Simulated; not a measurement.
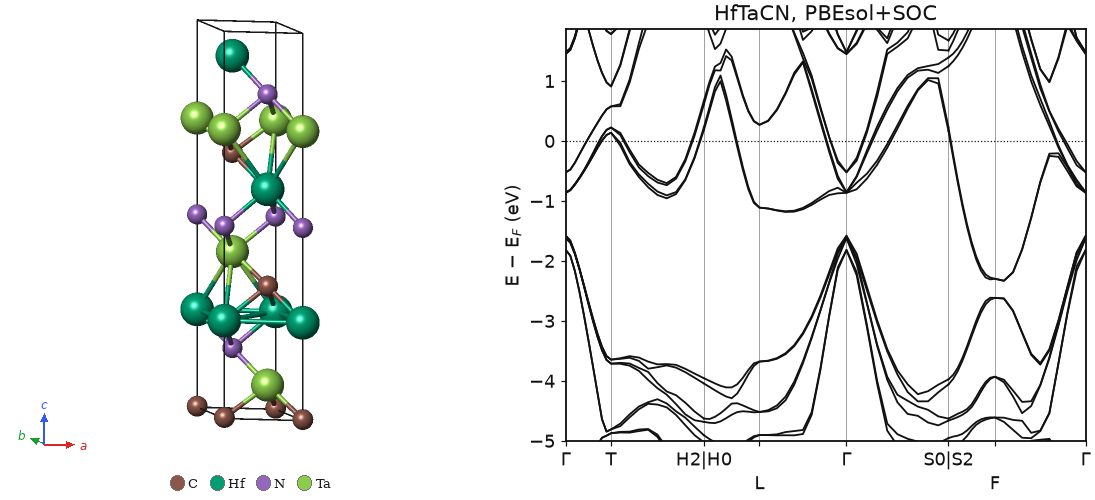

Band structure, beside the structure. Energies are counted from the Fermi level.

Input of the run:

```
crystal:
  lattice:
    - [1.597388208, 0.9222525119, 5.235841258]
    - [-1.597388208, 0.9222525119, 5.235841258]
    - [0.0, -1.8445050238, 5.235841258]
  atoms:
    - { symbol: C, position: [0.997292602, 0.997292602, 0.997292602] }
    - { symbol: Hf, position: [0.7473201763, 0.7473201763, 0.7473201763] }
    - { symbol: "N", position: [0.5021369916, 0.5021369916, 0.5021369916] }
    - { symbol: Ta, position: [0.2532502301, 0.2532502301, 0.2532502301] }
basis:
  ecutwfc: 420
  ecutrho_ratio: 4
kpoints:
  mp_grid: { grid: [10, 10, 10] }
  band_path:
    path:
      - [[0.0, 0.0, 0.0], [-0.5, -0.5, -0.5], [-0.5, -0.18735071, -0.81264929]]
      - [[-0.18735071, 0.18735071, -0.5], [0.0, 0.0, -0.5], [0.0, 0.0, 0.0], [0.0, 0.34367536, -0.34367536]]
      - [[-0.34367536, 0.0, -0.65632464], [-0.5, 0.0, -0.5], [0.0, 0.0, 0.0]]
    npoints: 10
hamiltonian:
  xc: pbesol
scf:
  occupations: { method: gaussian, width: 0.05 }
output:
  forces: true
  stress: true
  eigenvalues: true
  populations: true
  eigenstates:
    nscf_kmesh: { grid: [16, 16, 16] }
    de_dk: true
    e_range: [-2.5, 2.5]
  write_density: true
  write_potential: true
  elf: true
  volumetric_format: npy
magnetization:
  noncollinear: true
  spin_orbit: true
```

Run as:
```bash
dft run input.yaml --threads 4 --pin off --max-ram 9216MiB --backend cpu --events-out ev --progress --plain --runs-dir out
```

> Does this material conduct, going by its bands?

A metal: 6 spinor bands cross the Fermi level along this path (the two partners of a degenerate pair count as two).

> On which lines of the path do bands cross the Fermi level?

Bands cross the Fermi level on every line of the path.

The cell is at −9 GPa in this functional.

Cost: the PBEsol single point with spin-orbit coupling behind this (4 atoms in its input) took 65 s (wall time) on 4 threads of Intel Xeon Platinum 8488C (Sapphire Rapids), with a peak memory of 1.6 GiB. The host was shared with other jobs. The program was a development build.
